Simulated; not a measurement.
## Single-point calculation, with input and output: SrTiO3

SrTiO3 (5 atoms in the cell), computed with DFT PBE, scalar-relativistic, plane waves, PAW, no spin polarisation.

The structure was made by swapping elements on the sites of another compound; it need not be a known phase. It belongs to a series of runs on one base structure; here: band edges sought over the zone. Figures and captions count atoms from 1; the log counts them from 0 in places.

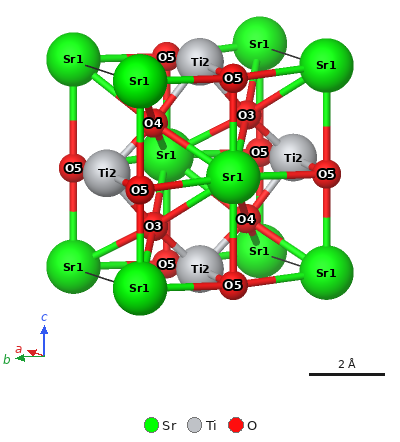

*The input geometry (ball-and-stick view of the cell 2 times as large as that of the calculation, set on its symmetry axes, seen at an oblique angle; atoms are numbered from 1 in the order of the input). An atom can appear more than once, as a periodic image.*

The input:
```yaml
crystal:
  lattice:
    - [3.922687661, 0.0, 0.0]
    - [0.0, 2.7936429159, 2.8057397986]
    - [0.0, -2.7936429159, 2.8057397986]
  atoms:
    - { symbol: Sr, position: [0.0, 0.0092752835, 0.0092752835] }
    - { symbol: Ti, position: [0.5, 0.5122047735, 0.5122047735] }
    - { symbol: O, position: [0.5, 0.985971822, 0.4871454462] }
    - { symbol: O, position: [0.5, 0.4871454462, 0.985971822] }
    - { symbol: O, position: [0.0, 0.4853026749, 0.4853026749] }
basis:
  ecutwfc: 420
kpoints:
  mp_grid: { grid: [8, 8, 8] }
  band_path: { path: [VBM, CBM], npoints: 2 }
hamiltonian:
  xc: pbe
scf:
  occupations: { method: gaussian, width: 0.02 }
output:
  forces: true
  stress: true
  eigenvalues: true
checkpoint:
  read: start.run
  write: ck
  compress: false
  write_wavefunctions: false
  write_every: 100000
```

Run on 1 thread of Arm Neoverse V1, 24 GiB of memory available, shared host.

Launch command:
```bash
dft run input.yaml --threads 1 --pin off --max-ram 2560MiB --backend cpu --events-out ev --progress --plain --runs-dir out
```

The program's output:
```
Engine: dft, aarch64-unknown-linux-gnu
Pseudopotentials: kind: paw
Pseudopotential: Sr, paw, valence charge 10, recommended cutoff 420 eV (normal), Sr.paw
Pseudopotential: Ti, paw, valence charge 12, recommended cutoff 420 eV (normal), Ti.paw
Pseudopotential: O, paw, valence charge 6, recommended cutoff 420 eV (normal), O.paw
Functional definition: PBE
  parameter kappa = 0.804
  parameter beta = 0.06672455060314922
  exchange = pbe_x(kappa = kappa, mu = beta*pi^2/3)
  correlation = pbe_c(beta = beta)
Crystal: 5 atoms, lattice volume = 61.494 Å³
Basis set: ecut = 420 eV, 1213 PW (Γ), exchange–correlation on 54×54×54 points (8 copies of the dense FFT grid, shifted against one another)
Bands: 25, of which v1, the nominal top of the filled ones, is band 20 counted from 1 (19 counted from 0)
Symmetry: 4 space group operations
Space group: Amm2 (ITA 38), of the structure as read, at distance tolerance 3.9e-5 Å
k-points: 105 of 512 (time reversal used)
Non-local potential: Sr, projectors of the file, l = 0: 3, l = 1: 2, l = 2: 2
Non-local potential: Ti, projectors of the file, l = 0: 3, l = 1: 2, l = 2: 3, l = 3: 1
Non-local potential: O, projectors of the file, l = 0: 2, l = 1: 2, l = 2: 1
PAW form: soft (Blöchl's): semilocal exchange-correlation on the pseudo side does not see the compensation charge
PAW one-centre angular grid: Sr, 110 points (default); XC on 64 Gauss nodes
PAW one-centre angular grid: Ti, 590 points (default); XC on 64 Gauss nodes
PAW one-centre angular grid: O, 110 points (default); XC on 64 Gauss nodes
Initial density: read from a saved state, or passed on in memory by an earlier SCF of this step, an earlier step, the calling program or the single point that the run made first
Stability of the state it starts from, as read at its close in the unpolarized treatment: not read negative (Ritz values of 1 − χ₀K, real part plus size of imaginary part, from 1.0 to 3.0, by its mixing steps under the symmetry group of the SCF that read it)
Initial wavefunctions: pseudopotential atomic-orbital guess
Functional: x = pbe(κ = 0.804, μ = 0.2195149727645171), c = pbe(β = 0.06672455060314922)
iter 1 solved again at ethr=4.05e-7 eV; its pass at ethr=3.10e-3 eV (dr2=1.62e-4 eV) is discarded
SCF iter   1: F=—  HF=-7754.496891 eV  |F-HF|=—  |Δ(HF+E_count)|=         —  Δρ=3.58e-6  dr2=7.60e-9  ethr=4.05e-7  ⟨swp⟩=3.9  Hψ=21453  notcnv=0
eigensolver tolerance schedule: the retry pair's looser diagonalisation over-reported the residual by 21292.80 of it (diagonalisation noise at an unbounded share of the residual, at the tolerance the schedule requests for it); recorded, not acted on — ethr = c·dr2/N_el stays at c = 1.0e-1
preconditioner: auto → Resta (q_TF=auto, 2.540 Å⁻¹)  ε∞=5.5  [insulator: Δε(μ)=2.073 eV  Ē_g=12.175 eV  σ=0.020 eV  W_gap=1.00  n_scr=18 (ndim 8)  ℏωp=25.9 eV  f_vac=0.000  D(μ)=0.00/eV (n_scr^D=0)  ε∞_Penn≈5.5]
SCF iter   2: F=—  HF=-7754.496888 eV  |F-HF|=—  |Δ(HF+E_count)|=   2.74e-6  Δρ=2.92e-6  dr2=4.06e-9  ethr=1.90e-11  ⟨swp⟩=7.9  Hψ=13721  notcnv=0
SCF iter   3: F=-7754.496888 eV  HF=-7754.496888 eV  |F-HF|=1.00e-9  |Δ(HF+E_count)|=  8.53e-10  Δρ=1.53e-6  dr2=1.23e-9  ethr=1.01e-11  ⟨swp⟩=1.3  Hψ=7018  notcnv=0
SCF 1 converged in 3 iterations: F = -7754.496888 eV  dr2 = 1.23e-9
  greatest PAW one-centre occupation: 0.999 electrons in one spin orbital (limit 2), on the Ti atom at site 1 (counted from 0), in its partial waves of l = 0
NSCF: frozen V_eff on 52 k-points
NSCF: frozen V_eff on 52 k-points
NSCF: frozen V_eff on 52 k-points
NSCF: frozen V_eff on 52 k-points
NSCF: frozen V_eff on 52 k-points
NSCF: frozen V_eff on 40 k-points
NSCF: frozen V_eff on 10 k-points
NSCF: frozen V_eff on 10 k-points
NSCF: frozen V_eff on 10 k-points
NSCF: frozen V_eff on 10 k-points
NSCF: frozen V_eff on 5 k-points
NSCF: frozen V_eff on 3 k-points
SCF converged after 3 iterations
Free energy (F): -7754.496888 eV
Harris-Foulkes:  -7754.496888 eV  (|F-HF|=1.00e-9)
Internal energy: -7754.496888 eV  (E = F + TS)
E sigma→0 (E₀):  -7754.496888 eV
Fermi energy:    10.572938 eV
--- Per-component energies (eV) ---
  E_band       = -222.209969
  E_kinetic    = 1045.829454
  E_local      = -2434.135779  (includes V_loc(G=0)·N_el)
  E_nonlocal   = 348.083465
  E_hartree    = 851.796764
  E_xc         = -495.875625
  E_vxc        = -571.424134  (∫ρ·V_xc dr)
  E_paw        = -4213.557856  (= ΣΔE_a)
  E_vpaw       = -314.162342  (= ΣTr[D̂ρ^β])
  E_aug_tail   = 0.007356  (compensation charges beyond the density's cutoff)
  E_ewald      = -2856.644667
  E_smearing   = -0.000000  (= −TS)
  E_closure    = -0.000000  (closes the sum)
  Σ components = -7754.496888   (vs F -7754.496888, Δ=0.00e0)
--- Forces (eV/Å), atoms counted from 1 ---
  atom   1  Sr     0.00000000     0.00000000    -0.00038759
  atom   2  Ti     0.00000000     0.00000000     0.00704851
  atom   3  O     -0.00000000    -0.00148390    -0.00312832
  atom   4  O     -0.00000000     0.00148390    -0.00312832
  atom   5  O      0.00000000     0.00000000    -0.00039237
  max |Σ_I F_I| component: 1.19e-5 eV/Å
--- Stress (GPa, compression-positive) ---
        0.073004       0.000000       0.000000
        0.000000       0.041229       0.000000
        0.000000       0.000000       0.006211
  P = ⅓ Tr σ = 0.0401 GPa (0.401 kbar)
--- Band table (eV; the first three rows and the last of 105) ---
  k-point 0: bands = ["-46.8466", "-23.2644", "-23.1203", "-23.1127", "-23.0915", "-7.7614", "-6.8177", "-6.7909", "-5.2482", "-5.2405", "-5.2394", "6.7593", "6.7596", "6.7870", "8.2156", "8.2754", "8.3948", "8.9418", "8.9487", "9.0321", "11.6095", "11.7718", "11.8288", "13.9282", "13.9531"]
  k-point 1: bands = ["-46.8464", "-23.2718", "-23.1193", "-23.1116", "-23.0911", "-7.7661", "-6.8259", "-6.7875", "-5.2423", "-5.2353", "-5.1419", "6.5599", "6.7519", "6.7776", "8.0121", "8.1098", "8.2701", "8.6270", "8.8832", "8.9774", "11.6880", "11.9893", "12.0274", "13.9341", "14.3634"]
  k-point 2: bands = ["-46.8461", "-23.2902", "-23.1170", "-23.1083", "-23.0903", "-7.8202", "-6.7852", "-6.7594", "-5.2280", "-5.2227", "-4.9377", "6.0689", "6.7387", "6.7594", "7.5904", "7.7440", "7.9657", "8.0209", "8.7754", "8.8790", "11.7489", "12.5622", "12.5670", "13.9331", "15.0986"]
  k-point 104: bands = ["-46.8433", "-23.2115", "-23.1734", "-23.1663", "-23.1514", "-6.5719", "-6.5194", "-6.5164", "-5.4800", "-5.4528", "-5.4279", "5.0151", "5.5755", "5.5936", "5.9011", "5.9353", "5.9363", "9.4469", "9.5139", "9.5364", "13.8620", "13.8906", "13.9597", "16.2925", "16.3793"]
```

Results in brief:

```json
{"quantity": "outcome", "value": "converged"}
{"quantity": "space group (tolerance 0.01 Å)", "value": "Amm2 (38)"}
{"quantity": "electrons treated", "value": "40"}
{"quantity": "free energy", "value": "−7754.4969 eV"}
{"quantity": "Fermi energy", "value": "10.573 eV"}
{"quantity": "gap on the k-point mesh", "value": "2.07 eV"}
{"quantity": "gap on the band path", "value": "2.07 eV"}
{"quantity": "pressure", "value": "0.04 GPa"}
{"quantity": "largest force (length of the vector)", "value": "0.007 eV/Å"}
{"quantity": "wall time", "value": "48 s"}
{"quantity": "peak memory", "value": "0.43 GiB"}
```
